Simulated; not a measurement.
# TaGeMo3: one candidate of a structure search, part 2 of 3

Where does this trial cell of TaGeMo3 go when cell and atoms are let free?

DFT PBE, scalar-relativistic, plane waves, PAW. The steps go on from the part before.

### 3 A loose first relaxation

File input.yaml:

```yaml
crystal:
  lattice:
    - [4.28337436, 0.0, 0.0]
    - [-2.14168718, 3.70951101, 0.0]
    - [0.0, 0.0, 5.14091185]
  atoms:
    - { symbol: Ta, position: [0.33333333, 0.66666667, 0.0] }
    - { symbol: Ge, position: [0.0, 0.0, 0.5] }
    - { symbol: Mo, position: [0.66666667, 0.33333333, 0.248919] }
    - { symbol: Mo, position: [0.66666667, 0.33333333, 0.751081] }
    - { symbol: Mo, position: [0.0, 0.0, 0.0] }
basis:
  ecutwfc: 420
kpoints:
  mp_grid: { grid: [6, 6, 4] }
hamiltonian:
  xc: pbe
scf:
  occupations: { method: gaussian, width: 0.1 }
  lower_state_search: "off"
output:
  forces: true
  stress: true
  eigenvalues: true
relax:
  adjacent_minimum: "off"
  f_tol: 0.04
  max_steps: 70
  cell: { stress_tol: 0.4 }
```

The run is started by

```console
$ dft run input.yaml --threads 1 --pin off --max-ram 2560MiB --backend cpu --events-out ev --progress --plain --runs-dir out
```

Output:

```text
Warning: RAYON_NUM_THREADS=1 ignored (pool sized by the plan → 1); use --threads N
Engine: dft, x86_64-unknown-linux-gnu
Pseudopotentials: kind: paw
Pseudopotential: Ta, paw, valence charge 13, recommended cutoff 420 eV (normal), Ta.paw
Pseudopotential: Ge, paw, valence charge 14, recommended cutoff 420 eV (normal), Ge.paw
Pseudopotential: Mo, paw, valence charge 14, recommended cutoff 420 eV (normal), Mo.paw
Functional definition: PBE
  parameter kappa = 0.804
  parameter beta = 0.06672455060314922
  exchange = pbe_x(kappa = kappa, mu = beta*pi^2/3)
  correlation = pbe_c(beta = beta)
Crystal: 5 atoms, lattice volume = 81.685 Å³
Basis set: ecut = 420 eV, 1583 PW (Γ), exchange–correlation on 60×60×72 points (8 copies of the dense FFT grid, shifted against one another)
Bands: 42, of which v1, the nominal top of the filled ones, is band 35 counted from 1 (34 counted from 0)
Symmetry: 12 space group operations
Space group: P-6m2 (ITA 187), of the structure as read, at distance tolerance 4.3e-5 Å
k-points: 21 of 144 (time reversal used)
Non-local potential: Ta, projectors of the file, l = 0: 3, l = 1: 2, l = 2: 2, l = 3: 1
Non-local potential: Ge, projectors of the file, l = 0: 2, l = 1: 2, l = 2: 3, l = 3: 1
Non-local potential: Mo, projectors of the file, l = 0: 3, l = 1: 2, l = 2: 2, l = 3: 1
PAW form: soft (Blöchl's): semilocal exchange-correlation on the pseudo side does not see the compensation charge
PAW one-centre angular grid: Ta, 590 points (default); XC on 64 Gauss nodes
PAW one-centre angular grid: Ge, 590 points (default); XC on 64 Gauss nodes
PAW one-centre angular grid: Mo, 590 points (default); XC on 64 Gauss nodes
Initial density: superposition of atomic densities (neutral atoms: chi_scale 0, normalization atom), corrected by the library's trained network
Initial wavefunctions: pseudopotential atomic-orbital guess
Functional: x = pbe(κ = 0.804, μ = 0.2195149727645171), c = pbe(β = 0.06672455060314922)
SCF iter   1: F=—  HF=-29091.906797 eV  |F-HF|=—  |Δ(HF+E_count)|=         —  Δρ=1.36e-2  dr2=3.27e-1  ethr=1.77e-3  ⟨swp⟩=5.6  Hψ=3501  notcnv=0
preconditioner: auto → Kerker (q_TF=auto, 2.653 Å⁻¹)  [metal: Δε(μ)=0.039 eV  Ē_g=10.642 eV  σ=0.100 eV  W_gap=0.21  n_scr=22 (ndim 8)  ℏωp=25.0 eV  f_vac=0.004  D(μ)=4.00/eV (n_scr^D=40)]
SCF iter   2: F=—  HF=-29091.876053 eV  |F-HF|=—  |Δ(HF+E_count)|=   3.07e-2  Δρ=6.36e-3  dr2=6.72e-2  ethr=4.74e-4  ⟨swp⟩=1.0  Hψ=1050  notcnv=0
SCF iter   3: F=—  HF=-29091.868458 eV  |F-HF|=—  |Δ(HF+E_count)|=   7.60e-3  Δρ=9.37e-4  dr2=4.29e-4  ethr=9.74e-5  ⟨swp⟩=2.0  Hψ=1069  notcnv=0
SCF iter   4: F=—  HF=-29091.868521 eV  |F-HF|=—  |Δ(HF+E_count)|=   6.30e-5  Δρ=2.78e-4  dr2=5.04e-5  ethr=6.22e-7  ⟨swp⟩=2.0  Hψ=1237  notcnv=0
SCF iter   5: F=—  HF=-29091.868504 eV  |F-HF|=—  |Δ(HF+E_count)|=   1.66e-5  Δρ=1.10e-4  dr2=1.25e-5  ethr=7.30e-8  ⟨swp⟩=2.0  Hψ=1199  notcnv=0  defer=4
SCF iter   6: F=—  HF=-29091.868504 eV  |F-HF|=—  |Δ(HF+E_count)|=   5.12e-7  Δρ=3.60e-5  dr2=2.43e-6  ethr=1.82e-8  ⟨swp⟩=2.4  Hψ=1214  notcnv=0  defer=4
SCF iter   7: F=—  HF=-29091.868504 eV  |F-HF|=—  |Δ(HF+E_count)|=   2.23e-8  Δρ=1.28e-5  dr2=2.34e-7  ethr=3.52e-9  ⟨swp⟩=2.0  Hψ=1114  notcnv=0  defer=4
SCF iter   8: F=-29091.868504 eV  HF=-29091.868504 eV  |F-HF|=2.03e-9  |Δ(HF+E_count)|=   5.56e-8  Δρ=3.10e-6  dr2=1.14e-8  ethr=1.45e-10  ⟨swp⟩=9.3  Hψ=3125  notcnv=0
SCF 1 converged in 8 iterations: F = -29091.868504 eV  dr2 = 1.14e-8
relax step   1: F+E_penalty+E_count = -29091.86850362 eV  Δ(F+E_penalty+E_count) = +0.000e0 eV  max|allowed force component| = 2.078e0 eV/Å  Δτ_max = 0.0000 Å  P = +21.855 GPa  Ω = 81.685 Å³  (8 SCF iters, dr2 threshold 1.00e-7 eV, accepted)
Crystal: 5 atoms, lattice volume = 92.385 Å³
Basis set: ecut = 420 eV, 1835 PW (Γ), exchange–correlation on 60×60×72 points (8 copies of the dense FFT grid, shifted against one another)
Initial density: handed on by an earlier stage of this run
Initial wavefunctions: those handed on with the density
iter 1 solved again at ethr=2.53e-3 eV; its pass at ethr=3.10e-3 eV (dr2=1.74e0 eV) is discarded
SCF iter   1: F=—  HF=-29092.709291 eV  |F-HF|=—  |Δ(HF+E_count)|=         —  Δρ=2.33e-2  dr2=1.74e0  ethr=2.53e-3  ⟨swp⟩=1.0  Hψ=4820  notcnv=0
preconditioner: auto → LDOS  [metal: Δε(μ)=0.044 eV  Ē_g=4.421 eV  σ=0.100 eV  W_gap=0.24  n_scr=22 (ndim 8)  ℏωp=20.1 eV  f_vac=0.010  D(μ)=4.97/eV (n_scr^D=52)  β→1.0]
SCF iter   2: F=—  HF=-29092.591111 eV  |F-HF|=—  |Δ(HF+E_count)|=   1.18e-1  Δρ=1.52e-2  dr2=6.32e-1  ethr=2.52e-3  ⟨swp⟩=2.5  Hψ=1329  notcnv=0
preconditioner: auto → Kerker (q_TF=auto, 2.599 Å⁻¹)  [metal: Δε(μ)=0.019 eV  Ē_g=4.374 eV  σ=0.100 eV  W_gap=0.11  n_scr=22 (ndim 8)  ℏωp=20.1 eV  f_vac=0.008  D(μ)=5.53/eV (n_scr^D=58)  β→0.5]
SCF iter   3: F=—  HF=-29092.527924 eV  |F-HF|=—  |Δ(HF+E_count)|=   6.32e-2  Δρ=3.55e-3  dr2=9.38e-3  ethr=9.16e-4  ⟨swp⟩=2.0  Hψ=1167  notcnv=0  defer=24
SCF iter   4: F=—  HF=-29092.528406 eV  |F-HF|=—  |Δ(HF+E_count)|=   4.82e-4  Δρ=1.04e-3  dr2=1.39e-3  ethr=1.36e-5  ⟨swp⟩=2.0  Hψ=1127  notcnv=0  defer=24
SCF iter   5: F=—  HF=-29092.528423 eV  |F-HF|=—  |Δ(HF+E_count)|=   1.67e-5  Δρ=3.85e-4  dr2=2.28e-4  ethr=2.01e-6  ⟨swp⟩=2.0  Hψ=1223  notcnv=0  defer=24
SCF iter   6: F=—  HF=-29092.528328 eV  |F-HF|=—  |Δ(HF+E_count)|=   9.50e-5  Δρ=1.92e-4  dr2=8.90e-5  ethr=3.31e-7  ⟨swp⟩=2.0  Hψ=1021  notcnv=0  defer=24
SCF iter   7: F=—  HF=-29092.528327 eV  |F-HF|=—  |Δ(HF+E_count)|=   8.49e-7  Δρ=8.90e-5  dr2=1.44e-5  ethr=1.29e-7  ⟨swp⟩=2.0  Hψ=1233  notcnv=0  defer=24
SCF iter   8: F=—  HF=-29092.528331 eV  |F-HF|=—  |Δ(HF+E_count)|=   3.55e-6  Δρ=2.32e-5  dr2=9.34e-7  ethr=2.09e-8  ⟨swp⟩=2.0  Hψ=1133  notcnv=0  defer=24
SCF iter   9: F=-29092.528331 eV  HF=-29092.528331 eV  |F-HF|=1.60e-8  |Δ(HF+E_count)|=   2.87e-7  Δρ=4.60e-6  dr2=2.12e-8  ethr=7.25e-10  ⟨swp⟩=8.7  Hψ=3107  notcnv=0
SCF 2 converged in 9 iterations: F = -29092.528331 eV  dr2 = 2.12e-8
relax step   2: F+E_penalty+E_count = -29092.52833103 eV  Δ(F+E_penalty+E_count) = -6.598e-1 eV  max|allowed force component| = 2.878e-1 eV/Å  Δτ_max = 0.0701 Å  P = -4.240 GPa  Ω = 92.385 Å³  energy of the carried Pulay correction = -3.224e-3 eV  (9 SCF iters, dr2 threshold 5.00e-7 eV, accepted)
Crystal: 5 atoms, lattice volume = 90.775 Å³
Basis set: ecut = 420 eV, 1811 PW (Γ), exchange–correlation on 60×60×72 points (8 copies of the dense FFT grid, shifted against one another)
iter 1 solved again at ethr=1.10e-5 eV; its pass at ethr=3.10e-3 eV (dr2=7.62e-3 eV) is discarded
SCF iter   1: F=—  HF=-29092.560769 eV  |F-HF|=—  |Δ(HF+E_count)|=         —  Δρ=1.64e-3  dr2=7.45e-3  ethr=1.10e-5  ⟨swp⟩=1.0  Hψ=4190  notcnv=0
preconditioner: auto → Kerker (q_TF=auto, 2.606 Å⁻¹)  [metal: Δε(μ)=0.045 eV  Ē_g=4.468 eV  σ=0.100 eV  W_gap=0.25  n_scr=22 (ndim 8)  ℏωp=20.3 eV  f_vac=0.006  D(μ)=5.80/eV (n_scr^D=58)]
SCF iter   2: F=—  HF=-29092.560230 eV  |F-HF|=—  |Δ(HF+E_count)|=   5.39e-4  Δρ=8.52e-4  dr2=1.89e-3  ethr=1.08e-5  ⟨swp⟩=1.0  Hψ=883  notcnv=0
SCF iter   3: F=—  HF=-29092.560031 eV  |F-HF|=—  |Δ(HF+E_count)|=   2.00e-4  Δρ=1.63e-4  dr2=5.76e-5  ethr=2.73e-6  ⟨swp⟩=1.9  Hψ=1002  notcnv=0
SCF iter   4: F=—  HF=-29092.560018 eV  |F-HF|=—  |Δ(HF+E_count)|=   1.27e-5  Δρ=5.86e-5  dr2=7.44e-6  ethr=8.35e-8  ⟨swp⟩=2.0  Hψ=1081  notcnv=0
SCF iter   5: F=—  HF=-29092.560019 eV  |F-HF|=—  |Δ(HF+E_count)|=   5.05e-7  Δρ=2.70e-5  dr2=7.65e-7  ethr=1.08e-8  ⟨swp⟩=2.0  Hψ=1241  notcnv=0
SCF iter   6: F=-29092.560018 eV  HF=-29092.560018 eV  |F-HF|=4.32e-9  |Δ(HF+E_count)|=   2.97e-7  Δρ=1.38e-5  dr2=1.85e-7  ethr=7.25e-10  ⟨swp⟩=5.0  Hψ=3241  notcnv=0
SCF 3 converged in 6 iterations: F = -29092.560018 eV  dr2 = 1.85e-7
relax step   3: F+E_penalty+E_count = -29092.56001833 eV  Δ(F+E_penalty+E_count) = -3.169e-2 eV  max|allowed force component| = 2.906e-1 eV/Å  Δτ_max = 0.0019 Å  P = -1.401 GPa  Ω = 90.775 Å³  energy of the carried Pulay correction = -2.764e-3 eV  (6 SCF iters, dr2 threshold 5.00e-7 eV, accepted)
Crystal: 5 atoms, lattice volume = 89.915 Å³
Basis set: ecut = 420 eV, 1763 PW (Γ), exchange–correlation on 60×60×72 points (8 copies of the dense FFT grid, shifted against one another)
iter 1 solved again at ethr=2.18e-6 eV; its pass at ethr=3.10e-3 eV (dr2=1.50e-3 eV) is discarded
SCF iter   1: F=—  HF=-29092.570295 eV  |F-HF|=—  |Δ(HF+E_count)|=         —  Δρ=1.43e-3  dr2=1.65e-3  ethr=2.18e-6  ⟨swp⟩=2.5  Hψ=4208  notcnv=0
preconditioner: auto → Kerker (q_TF=auto, 2.611 Å⁻¹)  [metal: Δε(μ)=0.012 eV  Ē_g=4.521 eV  σ=0.100 eV  W_gap=0.07  n_scr=22 (ndim 8)  ℏωp=20.3 eV  f_vac=0.005  D(μ)=5.99/eV (n_scr^D=70)]
SCF iter   2: F=—  HF=-29092.570188 eV  |F-HF|=—  |Δ(HF+E_count)|=   1.07e-4  Δρ=7.87e-4  dr2=4.71e-4  ethr=2.18e-6  ⟨swp⟩=1.0  Hψ=882  notcnv=0
SCF iter   3: F=—  HF=-29092.570138 eV  |F-HF|=—  |Δ(HF+E_count)|=   5.01e-5  Δρ=1.15e-4  dr2=1.61e-5  ethr=6.83e-7  ⟨swp⟩=2.1  Hψ=1051  notcnv=0
SCF iter   4: F=—  HF=-29092.570137 eV  |F-HF|=—  |Δ(HF+E_count)|=   1.07e-6  Δρ=3.38e-5  dr2=2.30e-6  ethr=2.33e-8  ⟨swp⟩=2.0  Hψ=1079  notcnv=0
iter 5 did not close the SCF: its close was put off for the readings that it lacked (scf_convergence_deferred on its scf_iter line)
SCF iter   5: F=-29092.570137 eV  HF=-29092.570137 eV  |F-HF|=2.69e-7  |Δ(HF+E_count)|=   2.31e-7  Δρ=1.71e-5  dr2=4.54e-7  ethr=3.33e-9  ⟨swp⟩=2.0  Hψ=1113  notcnv=0
SCF iter   6: F=-29092.570137 eV  HF=-29092.570137 eV  |F-HF|=1.06e-7  |Δ(HF+E_count)|=   2.53e-8  Δρ=8.87e-6  dr2=9.65e-8  ethr=6.58e-10  ⟨swp⟩=2.8  Hψ=2977  notcnv=0
SCF 4 converged in 6 iterations: F = -29092.570137 eV  dr2 = 9.65e-8
relax step   4: F+E_penalty+E_count = -29092.57013665 eV  Δ(F+E_penalty+E_count) = -1.012e-2 eV  max|allowed force component| = 1.511e-1 eV/Å  Δτ_max = 0.0105 Å  P = +0.238 GPa  Ω = 89.915 Å³  energy of the carried Pulay correction = -2.515e-3 eV  (6 SCF iters, dr2 threshold 5.00e-7 eV, accepted)
Crystal: 5 atoms, lattice volume = 90.023 Å³
Basis set: ecut = 420 eV, 1787 PW (Γ), exchange–correlation on 60×60×72 points (8 copies of the dense FFT grid, shifted against one another)
iter 1 solved again at ethr=9.30e-6 eV; its pass at ethr=3.10e-3 eV (dr2=6.42e-3 eV) is discarded
SCF iter   1: F=—  HF=-29092.572804 eV  |F-HF|=—  |Δ(HF+E_count)|=         —  Δρ=1.74e-3  dr2=6.57e-3  ethr=9.30e-6  ⟨swp⟩=2.6  Hψ=3674  notcnv=0
preconditioner: auto → Kerker (q_TF=auto, 2.610 Å⁻¹)  [metal: Δε(μ)=0.026 eV  Ē_g=4.523 eV  σ=0.100 eV  W_gap=0.15  n_scr=22 (ndim 8)  ℏωp=20.3 eV  f_vac=0.005  D(μ)=6.13/eV (n_scr^D=70)]
SCF iter   2: F=—  HF=-29092.572342 eV  |F-HF|=—  |Δ(HF+E_count)|=   4.62e-4  Δρ=8.75e-4  dr2=1.55e-3  ethr=9.30e-6  ⟨swp⟩=1.0  Hψ=882  notcnv=0
SCF iter   3: F=—  HF=-29092.572178 eV  |F-HF|=—  |Δ(HF+E_count)|=   1.64e-4  Δρ=1.40e-4  dr2=3.07e-5  ethr=2.25e-6  ⟨swp⟩=1.7  Hψ=920  notcnv=0
SCF iter   4: F=—  HF=-29092.572168 eV  |F-HF|=—  |Δ(HF+E_count)|=   9.44e-6  Δρ=2.68e-5  dr2=7.64e-7  ethr=4.45e-8  ⟨swp⟩=2.0  Hψ=1064  notcnv=0
iter 5 did not close the SCF: its close was put off for the readings that it lacked (scf_convergence_deferred on its scf_iter line)
SCF iter   5: F=-29092.572168 eV  HF=-29092.572168 eV  |F-HF|=1.21e-7  |Δ(HF+E_count)|=   5.13e-8  Δρ=8.25e-6  dr2=8.24e-8  ethr=1.11e-9  ⟨swp⟩=2.0  Hψ=1266  notcnv=0
SCF iter   6: F=-29092.572168 eV  HF=-29092.572168 eV  |F-HF|=2.09e-8  |Δ(HF+E_count)|=   4.37e-8  Δρ=4.18e-6  dr2=3.09e-8  ethr=1.19e-10  ⟨swp⟩=2.2  Hψ=2814  notcnv=0
SCF 5 converged in 6 iterations: F = -29092.572168 eV  dr2 = 3.09e-8
relax step   5: F+E_penalty+E_count = -29092.57216816 eV  Δ(F+E_penalty+E_count) = -2.032e-3 eV  max|allowed force component| = 1.832e-4 eV/Å  Δτ_max = 0.0093 Å  P = +0.074 GPa  Ω = 90.023 Å³  energy of the carried Pulay correction = -2.547e-3 eV  (6 SCF iters, dr2 threshold 5.00e-7 eV, accepted)
Initial wavefunctions: pseudopotential atomic-orbital guess (no wavefunctions were taken with the density)
iter 1 solved again at ethr=6.85e-8 eV; its pass at ethr=3.10e-3 eV (dr2=4.73e-5 eV) is discarded
SCF iter   1: F=—  HF=-29092.568256 eV  |F-HF|=—  |Δ(HF+E_count)|=         —  Δρ=1.20e-3  dr2=3.55e-5  ethr=6.85e-8  ⟨swp⟩=3.1  Hψ=5582  notcnv=0
preconditioner: auto → Kerker (q_TF=auto, 2.610 Å⁻¹)  [metal: Δε(μ)=0.018 eV  Ē_g=4.523 eV  σ=0.100 eV  W_gap=0.10  n_scr=22 (ndim 8)  ℏωp=20.3 eV  f_vac=0.006  D(μ)=6.14/eV (n_scr^D=70)]
SCF iter   2: F=—  HF=-29092.573314 eV  |F-HF|=—  |Δ(HF+E_count)|=   5.06e-3  Δρ=6.10e-4  dr2=8.22e-6  ethr=5.15e-8  ⟨swp⟩=2.1  Hψ=1159  notcnv=0
SCF iter   3: F=—  HF=-29092.574973 eV  |F-HF|=—  |Δ(HF+E_count)|=   1.66e-3  Δρ=4.40e-5  dr2=1.92e-7  ethr=1.19e-8  ⟨swp⟩=2.0  Hψ=1130  notcnv=0
SCF iter   4: F=—  HF=-29092.574984 eV  |F-HF|=—  |Δ(HF+E_count)|=   1.09e-5  Δρ=4.98e-6  dr2=5.51e-8  ethr=2.79e-10  ⟨swp⟩=2.1  Hψ=1063  notcnv=0
SCF iter   5: F=—  HF=-29092.574984 eV  |F-HF|=—  |Δ(HF+E_count)|=   1.23e-8  Δρ=2.55e-6  dr2=1.67e-8  ethr=7.99e-11  ⟨swp⟩=1.5  Hψ=916  notcnv=0
SCF iter   6: F=-29092.574984 eV  HF=-29092.574984 eV  |F-HF|=1.34e-9  |Δ(HF+E_count)|=   1.38e-9  Δρ=1.18e-6  dr2=2.95e-9  ethr=4.64e-12  ⟨swp⟩=3.0  Hψ=3011  notcnv=0
SCF 6 converged in 6 iterations: F = -29092.574984 eV  dr2 = 2.95e-9
relax step   6: F+E_penalty+E_count = -29092.57498426 eV  Δ(F+E_penalty+E_count) = -2.816e-3 eV  max|allowed force component| = 2.687e-4 eV/Å  Δτ_max = 0.0000 Å  P = +0.090 GPa  Ω = 90.023 Å³  stress off target by 1.62e-1 GPa  SCF on the basis re-selected at this cell (its energy is not comparable with the rows above)  (6 SCF iters)
basis re-selected at this cell: Δ(F+E_penalty+E_count) = -2.816e-3 eV, ΔP = +0.016 GPa vs the last step (what re-selecting the basis moved, of the pressure what is left beyond the Pulay correction that the steps carried, after the strain that the cell walked since its last selection, with what the two solves' SCF thresholds leave and, on support functions, any second-order correction that the steps lacked; it is no measure of the basis error at this ecutwfc). This SCF's stress stands 1.62e-1 GPa from its target on what of the cell is left free (relax.cell.stress_tol is 4.00e-1 GPa) and its largest allowed force component is 2.69e-4 eV/Å (relax.f_tol is 4.00e-2 eV/Å): within both
SCF converged after 6 iterations
Free energy (F): -29092.574984 eV
Harris-Foulkes:  -29092.574984 eV  (|F-HF|=1.34e-9)
Internal energy: -29092.544295 eV  (E = F + TS)
E sigma→0 (E₀):  -29092.559640 eV
Entropy (-TS):   -0.030689 eV (-6.138 meV/atom)
Fermi energy:    16.681770 eV
--- Per-component energies (eV) ---
  E_band       = -498.645826
  E_kinetic    = 1804.001777
  E_local      = -5812.084680  (includes V_loc(G=0)·N_el)
  E_nonlocal   = 867.342658
  E_hartree    = 2228.514205
  E_xc         = -843.235799
  E_vxc        = -954.143079  (∫ρ·V_xc dr)
  E_paw        = -20022.598252  (= ΣΔE_a)
  E_vpaw       = -860.794629  (= ΣTr[D̂ρ^β])
  E_aug_tail   = 0.000617  (compensation charges beyond the density's cutoff)
  E_ewald      = -7314.484820
  E_smearing   = -0.030689  (= −TS)
  E_closure    = -0.000000  (closes the sum)
  Σ components = -29092.574984   (vs F -29092.574984, Δ=0.00e0)
--- Forces (eV/Å), atoms counted from 1 ---
  atom   1  Ta     0.00000000    -0.00000000     0.00000000
  atom   2  Ge     0.00000000     0.00000000    -0.00000000
  atom   3  Mo     0.00000000    -0.00000000    -0.00026867
  atom   4  Mo    -0.00000000    -0.00000000     0.00026867
  atom   5  Mo    -0.00000000     0.00000000    -0.00000000
  max |Σ_I F_I| component: 4.63e-17 eV/Å
--- Stress (GPa, compression-positive) ---
        0.162309       0.000000      -0.000000
       -0.000000       0.162309       0.000000
       -0.000000       0.000000      -0.055752
  P = ⅓ Tr σ = 0.0896 GPa (0.896 kbar)
--- Band table (eV; the first three rows and the last of 21) ---
  k-point 0: bands = ["-51.2149", "-43.9288", "-43.8237", "-43.6346", "-18.7507", "-18.4937", "-18.4937", "-18.1502", "-18.0597", "-18.0597", "-17.7605", "-17.7570", "-17.7570", "-17.2268", "-17.2268", "-17.1145", "-7.5964", "-7.5927", "-7.5927", "-7.5739", "-7.5739", "6.9777", "11.4541", "12.9898", "12.9898", "13.6360", "13.6382", "13.6382", "14.0320", "14.0320", "14.1347", "16.4415", "16.4415", "16.9543", "17.4459", "17.4459", "17.4965", "17.4965", "18.5021", "19.6467", "19.6467", "20.3341"]
  k-point 1: bands = ["-51.2149", "-43.9116", "-43.8262", "-43.6502", "-18.6008", "-18.4936", "-18.4936", "-18.1425", "-18.0210", "-18.0210", "-17.8093", "-17.8093", "-17.7607", "-17.3017", "-17.2141", "-17.2141", "-7.5926", "-7.5926", "-7.5872", "-7.5732", "-7.5732", "7.3158", "11.1751", "12.8497", "12.8497", "12.9159", "13.4177", "13.4177", "14.9320", "14.9703", "14.9703", "16.0203", "16.0203", "17.0627", "17.0627", "17.2433", "17.7633", "17.7633", "18.5154", "19.1661", "19.1661", "20.4153"]
  k-point 2: bands = ["-51.2149", "-43.8902", "-43.8312", "-43.6675", "-18.4935", "-18.4935", "-18.4108", "-18.1029", "-17.9251", "-17.9251", "-17.9176", "-17.9176", "-17.7570", "-17.5644", "-17.2024", "-17.2024", "-7.5926", "-7.5926", "-7.5779", "-7.5724", "-7.5724", "7.7938", "10.4396", "12.5824", "12.5824", "12.9224", "13.8479", "13.8479", "15.2669", "15.2669", "15.7038", "15.7038", "15.9670", "17.1161", "17.1161", "17.1412", "17.7720", "17.7720", "18.5550", "18.5550", "18.7713", "18.8330"]
  k-point 20: bands = ["-51.2131", "-43.8820", "-43.8308", "-43.6817", "-18.6931", "-18.3665", "-18.2117", "-18.1876", "-18.0809", "-18.0436", "-17.7950", "-17.6843", "-17.6670", "-17.5188", "-17.5060", "-17.1533", "-7.5937", "-7.5923", "-7.5777", "-7.5733", "-7.5715", "8.4012", "12.1842", "12.4516", "12.7109", "13.0277", "13.1013", "14.3964", "15.1230", "15.1868", "15.4494", "15.5309", "15.7640", "15.8734", "16.3226", "16.6792", "16.8672", "17.2799", "18.0226", "18.7045", "19.1104", "19.1750"]
--- Relaxed structure (5 steps of the walk, 5 accepted, 1 SCFs on fresh bases) ---
  F+E_penalty+E_count = -29092.57498426 eV   max|allowed force component| = 2.687e-4 eV/Å   (the final SCF, on the basis selected at the relaxed cell)
  cell:  # Å, volume = 90.0230 Å³
    - [4.466612495031485, 2.0343519629551473e-17, -7.605111018921427e-34]
    - [-2.2333062475157424, 3.868199889558261, -2.234812219777289e-34]
    - [-9.127664796510256e-34, -8.367026063467734e-34, 5.210343318042552]
  atoms:
    - { symbol: Ta, position: [0.33333333333333337, 0.6666666666666669, 6.073829600401051e-19] }
    - { symbol: Ge, position: [-4.218847481995066e-17, 3.700743422310361e-17, 0.5] }
    - { symbol: Mo, position: [0.6666666666666667, 0.3333333333333335, 0.2667792549188729] }
    - { symbol: Mo, position: [0.6666666666666667, 0.3333333333333335, 0.733220745081127] }
    - { symbol: Mo, position: [-4.218847481995066e-17, 3.700743422310361e-17, 6.07382960040105e-19] }
```

Run time: 36 s. Hardware: 1 thread of AMD EPYC 7R32 (Zen 2), shared host; peak memory 0.42 GiB.

Relaxation path:

```
step  energy from step 1 (eV/cell)  largest force component (eV/Å)  pressure (GPa)  volume (Å³)
   1                        0.0000                          2.0777           21.85        81.69
   2                       -0.6598                          0.2878           -4.24        92.38
   3                       -0.6915                          0.2906           -1.40        90.77
   4                       -0.7016                          0.1511            0.24        89.92
   5                       -0.7037                          0.0002            0.07        90.02
   6                       -0.7065                          0.0003            0.09        90.02
```

Step 1 is the start. Step 6 repeats the geometry before it on a plane-wave basis chosen anew for that cell, so its energy need not be comparable with the rows above.

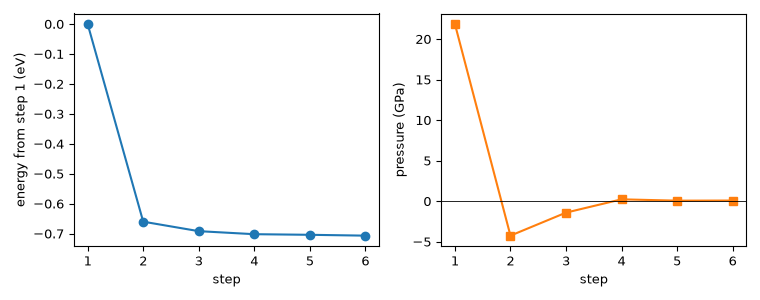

Energy and pressure along the relaxation.

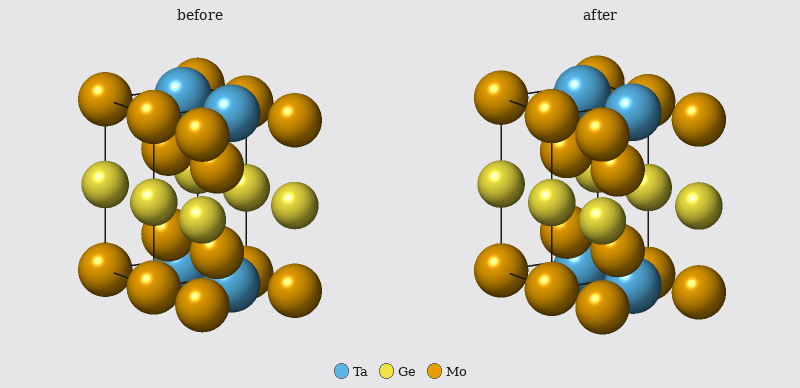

The structure before (left) and after (right) the relaxation, drawn at the same scale.

|  | before | after | change |
| --- | --- | --- | --- |
| a (Å) | 4.283 | 4.467 | +4.3 % |
| b (Å) | 4.283 | 4.467 | +4.3 % |
| c (Å) | 5.141 | 5.210 | +1.4 % |
| volume (Å³/atom) | 16.34 | 18.00 | +10.2 % |
| shortest distance (Å) | 2.473 | 2.430 | -1.7 % |
| space group (0.01 Å) | P-6m2 | P-6m2 | same |

Forces and stress were held to the start's 12 operations: a distortion of lower symmetry was not tested.

(Continued in part 3 of 3.)
